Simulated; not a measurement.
# Quasiparticle gap of Bi4Te3Se3 (quasi-random alloy, started on the Bi2Te3 lattice) (P1), part 2 of 3

Wanted: the gap of Bi4Te3Se3 (quasi-random alloy, started on the Bi2Te3 lattice) (P1) with a many-body correction, and the time that it takes.

PBEsol, then G0W0 on it, plane waves, PAW. Known limits of the many-body steps: finite bands, screening cutoff and k mesh; no spin-orbit coupling in G0W0; band order with spin-orbit coupling not checked; large ε∞ on the G0W0 mesh.

So far. Step 2 (Relaxing the structure): The program's warnings for this run: band table not solved further.

### 3. Bands along the symmetry lines

Levels along a band path and on the mesh show where this functional puts the band edges.

This step: DFT, PBEsol, plane waves, PAW; PAW set soft_1.

Input file input.yaml:

```yaml
crystal:
  lattice:
    - [0.0004232442, -2.4234085693, 9.5789805179]
    - [10.4956887431, 3.6360580499, 0.0006919717]
    - [-2.1043802152, 10.9233078473, 0.0043848277]
  atoms:
    - { symbol: Bi, position: [0.2035431154, 0.0439085581, 0.2489450256] }
    - { symbol: Bi, position: [0.2033390596, 0.9182979589, 0.6225524366] }
    - { symbol: Bi, position: [0.2190775941, 0.7982983578, 0.0085989562] }
    - { symbol: Bi, position: [0.2091535327, 0.6860150903, 0.3801726369] }
    - { symbol: Bi, position: [0.210180353, 0.5527174117, 0.7578753388] }
    - { symbol: Bi, position: [0.2056448831, 0.4232441932, 0.1180552644] }
    - { symbol: Bi, position: [0.2107256434, 0.2990694063, 0.4991736301] }
    - { symbol: Bi, position: [0.2043895304, 0.1801153092, 0.87772446] }
    - { symbol: Bi, position: [0.7912056328, 0.0634475198, 0.3699009746] }
    - { symbol: Bi, position: [0.7790409367, 0.9464633061, 0.7437070089] }
    - { symbol: Bi, position: [0.7881735187, 0.825754805, 0.1244813987] }
    - { symbol: Bi, position: [0.7927618608, 0.7038810201, 0.4945803206] }
    - { symbol: Bi, position: [0.788900027, 0.5729495517, 0.8717921996] }
    - { symbol: Bi, position: [0.7902741141, 0.4576902994, 0.2512663132] }
    - { symbol: Bi, position: [0.7948860137, 0.3286589557, 0.632819885] }
    - { symbol: Bi, position: [0.7921040946, 0.1992904524, -0.0049655972] }
    - { symbol: Te, position: [-0.0039702818, -0.0049569398, -0.0067854112] }
    - { symbol: Se, position: [-0.0047988551, 0.8738603776, 0.3700594239] }
    - { symbol: Te, position: [-0.0039056931, 0.7515856633, 0.7537647595] }
    - { symbol: Te, position: [0.0025295507, 0.6256315841, 0.1264025625] }
    - { symbol: Te, position: [0.0049604747, 0.5022981045, 0.5051940794] }
    - { symbol: Se, position: [-0.0031204287, 0.3768725839, 0.8761855666] }
    - { symbol: Te, position: [-0.004944369, 0.2499890071, 0.2471387391] }
    - { symbol: Te, position: [-0.0058729366, 0.1233118074, 0.6241242814] }
    - { symbol: Se, position: [0.6289392604, 0.0281537216, 0.1264713696] }
    - { symbol: Se, position: [0.6242217156, 0.8963636289, 0.5017730891] }
    - { symbol: Se, position: [0.6288422285, 0.7702878379, 0.8855988749] }
    - { symbol: Se, position: [0.6263425973, 0.6556872562, 0.2562973971] }
    - { symbol: Se, position: [0.631797553, 0.5337651507, 0.6286114841] }
    - { symbol: Te, position: [0.6072716688, 0.3991659552, 0.0089238356] }
    - { symbol: Te, position: [0.6180543924, 0.2722337513, 0.3805730108] }
    - { symbol: Se, position: [0.6287831762, 0.1535084343, 0.7546665891] }
    - { symbol: Te, position: [0.3896995028, 0.0924569156, 0.4971755463] }
    - { symbol: Te, position: [0.3879850445, 0.9783875111, 0.8671505008] }
    - { symbol: Se, position: [0.3756331426, 0.8510647675, 0.2457355994] }
    - { symbol: Se, position: [0.3708203489, 0.7218419845, 0.6244797098] }
    - { symbol: Se, position: [0.374895703, 0.5988403132, 0.9973066936] }
    - { symbol: Te, position: [0.3857819364, 0.4816651357, 0.3675879134] }
    - { symbol: Te, position: [0.3917356458, 0.351531977, 0.744439534] }
    - { symbol: Se, position: [0.3649187124, 0.2166512752, 0.1204445994] }
kpoints:
  mp_grid: { grid: [4, 2, 2] }
  band_path:
    path:
      - [[0.0, 0.0, 0.0], [0.5, 0.0, 0.0]]
      - [[0.0, 0.5, 0.0], [0.0, 0.0, 0.0], [0.0, 0.0, 0.5]]
      - [[0.5, 0.5, 0.5], [0.0, 0.0, 0.0]]
    npoints: 10
hamiltonian:
  xc: pbesol
  pseudopotentials: { kind: paw, paw: { folder: soft_1 }, xc_functional: pbe }
scf:
  occupations: { method: fermi_dirac, width: 0.02 }
  n_extra_bands: 17
output:
  eigenvalues: true
  forces: true
  stress: true
  write_density: true
  write_potential: true
  elf: true
  volumetric_format: npy
```

Started as:

```bash
> dft run input.yaml --threads 2 --pin off --max-ram 92160MiB --backend cuda --events-out ev --progress --plain --runs-dir out --devices 1 --max-vram 13GiB
```

Numbers of over 12 decimals in the logs are rounded to 6 here.

The program printed:

```text
[...]
GPUs: using 1 of 1 available (devices: 1).
[...]
GPU FFT provider: cuFFT
GPU libraries: cuBLAS 13.8.2, cuFFT 12.4.0, cuSOLVER 12.3.4
Crystal: 40 atoms, lattice volume = 1171.618 Å³
Basis set: ecut = 420 eV, 22929 PW (Γ), exchange–correlation on 144×150×150 points (8 copies of the dense FFT grid, shifted against one another)
Bands: 329, of which v1, the nominal top of the filled ones, is band 312 counted from 1 (311 counted from 0)
Symmetry: 1 space group operations
[...]
k-points: 12 of 16 (time reversal used)
[...]
GPU buffer pool allocated for 405000 grid points (all kernels)
[...]
SCF iter   1: F=—  HF=-343850.978574 eV  |F-HF|=—  |Δ(HF+E_count)|=         —  Δρ=3.97e-2  dr2=1.45e2  ethr=3.10e-3  ⟨swp⟩=6.2  Hψ=16015  notcnv=0
[...]
SCF iter  12: F=-343832.039685 eV  HF=-343832.039685 eV  |F-HF|=1.48e-8  |Δ(HF+E_count)|=   6.10e-8  Δρ=8.91e-7  dr2=3.37e-8  ethr=1.60e-11  ⟨swp⟩=17.4  Hψ=43701  notcnv=0
SCF 1 converged in 12 iterations: F = -343832.039685 eV  dr2 = 3.37e-8
[...]
NSCF: frozen V_eff on 43 k-points
SCF converged after 12 iterations
Free energy (F): -343832.039685 eV
[...]
Internal energy: -343832.039150 eV  (E = F + TS)
E sigma→0 (E₀):  -343832.039418 eV
Entropy (-TS):   -0.000534 eV (-0.013 meV/atom)
Fermi energy:    10.073344 eV
[...]
--- Forces (eV/Å), atoms counted from 1 ---
  atom   1  Bi     0.00139768     0.00498727    -0.00603064
  atom   2  Bi     0.00241590     0.00574552    -0.01075069
  atom   3  Bi    -0.00863201     0.00971937    -0.01309604
  atom   4  Bi     0.01638726    -0.00903776    -0.01309351
  atom   5  Bi     0.00462798    -0.01493014    -0.00648424
  atom   6  Bi     0.01598461    -0.00718885    -0.00087805
  atom   7  Bi     0.00429180    -0.01162841    -0.02645171
  atom   8  Bi     0.00227838     0.00265620    -0.01070548
  atom   9  Bi    -0.01633958     0.00143202     0.01449880
  atom  10  Bi    -0.00305886     0.00043857    -0.00065129
  atom  11  Bi    -0.00459358     0.01032956    -0.00249468
  atom  12  Bi     0.00037003     0.00228141     0.00520360
  atom  13  Bi     0.00828549    -0.00626782     0.01727943
  atom  14  Bi     0.00614783     0.00687806     0.01866870
  atom  15  Bi    -0.00705706     0.00176461    -0.00355256
  atom  16  Bi    -0.00341695     0.00665933     0.01019380
  atom  17  Te    -0.00476843     0.00430744    -0.00285842
  atom  18  Se     0.00369222     0.00475846     0.01003485
  atom  19  Te     0.00538439    -0.00283135     0.00811063
  atom  20  Te    -0.00840939    -0.00299134    -0.00024530
  atom  21  Te    -0.01045446    -0.00706042    -0.00871646
  atom  22  Se     0.00639063    -0.00326980     0.00985384
  atom  23  Te     0.00247524     0.01004418     0.00840108
  atom  24  Te    -0.00370015    -0.00321351     0.01684166
  atom  25  Se    -0.00785077    -0.00659060    -0.01420007
  atom  26  Se    -0.00123670     0.00165620    -0.02468357
  atom  27  Se     0.00304197     0.00146424    -0.01371069
  atom  28  Se     0.01389938    -0.01028677    -0.00658905
  atom  29  Se    -0.00261068     0.00520334    -0.01103385
  atom  30  Te     0.00035766    -0.00524739    -0.03294263
  atom  31  Te     0.00816923     0.01076260    -0.02627270
  atom  32  Se     0.00242590    -0.01481393    -0.03093273
  atom  33  Te    -0.01105201     0.00728976     0.01622522
  atom  34  Te    -0.00020366    -0.01022322     0.01919056
  atom  35  Se    -0.00001279    -0.00601009     0.01293917
  atom  36  Se    -0.00808330     0.00901136    -0.00239396
  atom  37  Se    -0.01107482     0.01368629     0.02643160
  atom  38  Te    -0.00006693    -0.00699674     0.03559452
  atom  39  Te     0.00372906     0.01481244     0.03110462
  atom  40  Se     0.00086776    -0.00729951     0.00813686
  max |Σ_I F_I| component: 5.94e-5 eV/Å
--- Stress (GPa, compression-positive) ---
        2.447598      -0.030489       0.069970
       -0.030489       2.331579      -0.090259
        0.069970      -0.090259       2.357971
  P = ⅓ Tr σ = 2.3790 GPa (23.790 kbar)
--- Band table (eV; the first three rows and the last of 12) ---
  k-point 0: bands = [... 308 lower, 9.3642, 9.4210, 9.5666, 9.9977, 10.1490, 10.5189, 10.7804, 10.7887, ... 13 higher]
  k-point 1: bands = [... 308 lower, 9.4044, 9.4828, 9.5371, 9.6087, 10.6595, 10.7048, 10.8008, 10.8530, ... 13 higher]
  k-point 2: bands = [... 308 lower, 9.2081, 9.3213, 9.3892, 9.4214, 10.8540, 10.9305, 11.1901, 11.2253, ... 13 higher]
  k-point 11: bands = [... 308 lower, 9.2361, 9.3520, 9.4135, 9.5608, 10.5133, 10.8917, 11.0152, 11.0559, ... 13 higher]
```

The job ended after 26 s (1 × NVIDIA H100 80GB HBM3 (shared by 6 runs) with 2 threads of AMD EPYC 7R13 (Zen 3), shared host; peak memory 2.8 GiB; 39 s of CPU time).

Numbers from this step:

```
pressure             : 2.379 GPa
filled bands         : 312
gap                  : 0.1512 eV
valence top at       : Γ
conduction bottom at : Γ
least direct gap     : 0.1512 eV
```

Over mesh and path the gap is 0.151 eV, in a supercell, where edges may be folded.

Electronic bands along the path, in eV, zero at the top of the highest nominally filled band:

| point | band 309 | band 310 | band 311 | band 312 | band 313 | band 314 | band 315 | band 316 |
| --- | --- | --- | --- | --- | --- | --- | --- | --- |
| Γ | -0.63 | -0.58 | -0.43 | 0.00 | 0.15 | 0.52 | 0.78 | 0.79 |
| X | -0.77 | -0.74 | -0.62 | -0.47 | 0.74 | 0.93 | 0.94 | 1.14 |
| jump to Y | -0.79 | -0.68 | -0.61 | -0.58 | 0.86 | 0.93 | 1.19 | 1.23 |
| Γ | -0.63 | -0.58 | -0.43 | 0.00 | 0.15 | 0.52 | 0.78 | 0.79 |
| Z | -0.59 | -0.51 | -0.46 | -0.39 | 0.66 | 0.71 | 0.80 | 0.86 |
| jump to R | -0.76 | -0.65 | -0.58 | -0.44 | 0.52 | 0.89 | 1.02 | 1.06 |
| Γ | -0.63 | -0.58 | -0.43 | 0.00 | 0.15 | 0.52 | 0.78 | 0.79 |

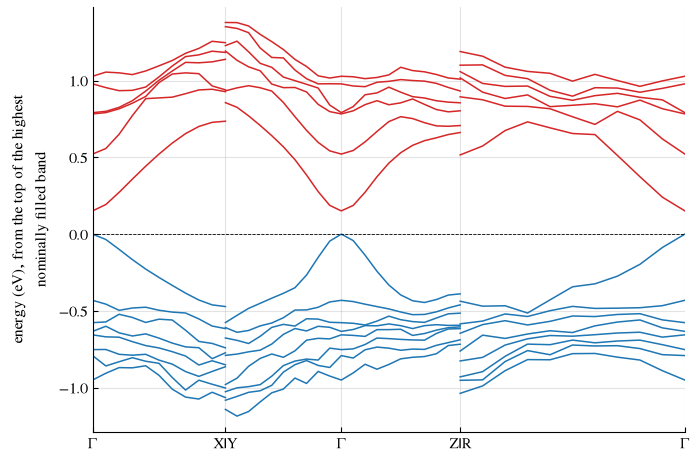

Electronic bands along the path; lines of filled and empty bands in two colours.

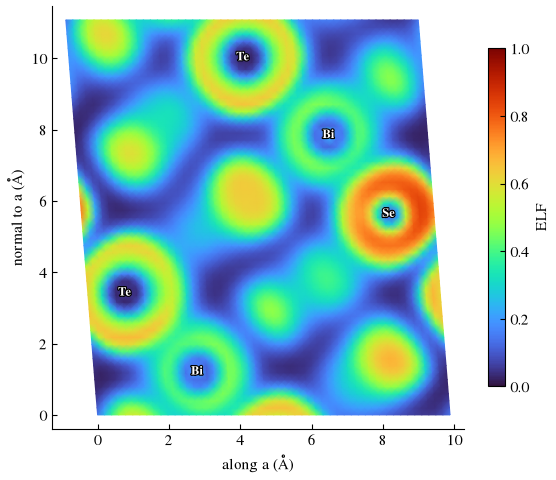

ELF in the ab plane at fractional z = 0.009, with atoms of Bi and Te and Se within 0.2 Å of it. It is the smooth field of the valence electrons, not physical close to the nuclei. The map starts off the cell's origin, so that atoms lie inside it.

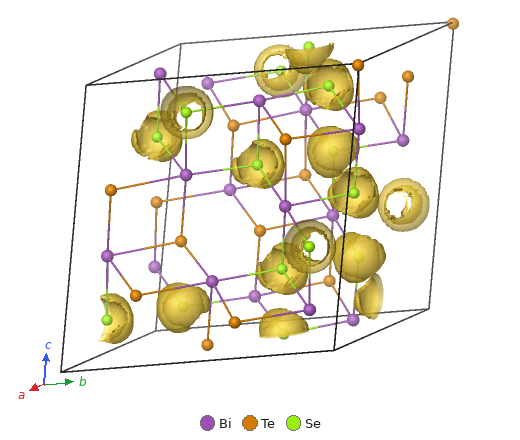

Surface of ELF = 0.77. Bonds to atoms that aren't drawn are left out.

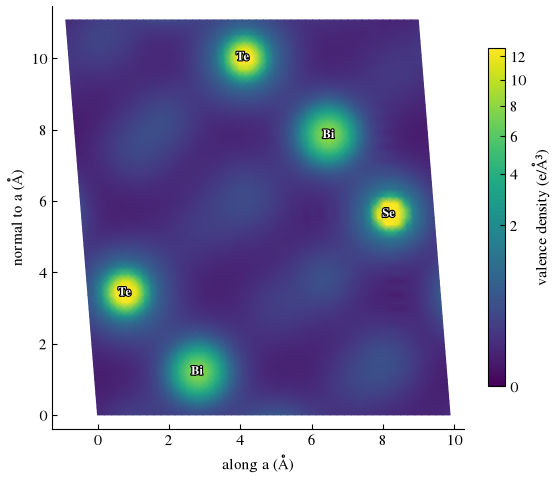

Valence density in the ab plane at fractional z = 0.009, with atoms of Bi and Te and Se within 0.2 Å of it. It is the smooth field of the valence electrons, not physical close to the nuclei. The map starts off the cell's origin, so that atoms lie inside it. The colour scale is stretched toward low values.

[end of part 2 of 3]

[Paths, hosts, dates, memory and timing lines, banners, echoed tables and standing remarks are left out of the program output.]

[Logs are printed without paths, hosts, clocks, repeated set-up lines and the standing remarks that a program may print on its own settings, such as how far it seeks lower states.]

[Runs of the session that timed out or met a known fault of the program may be left out.]

[Cells called generated may have been cut or substituted from an entry of the Crystallography Open Database or the Materials Project.]

[Hosts, paths, dates, database ids (printed as entryN), source tags and the programs' standing remarks are cut or masked in the printed files.]

[Where an RPA ε∞ is given, it is that of the G0W0 mesh and is not shown converged in it. Names of k-points follow the symmetry that the program found, which can be lower than the space group named. Band edges on a path are those of the sampled points; other points can move an edge, and change direct to indirect where valleys lie close.]

[Hybrid gaps are those of their k-mesh and are not shown converged in it.]
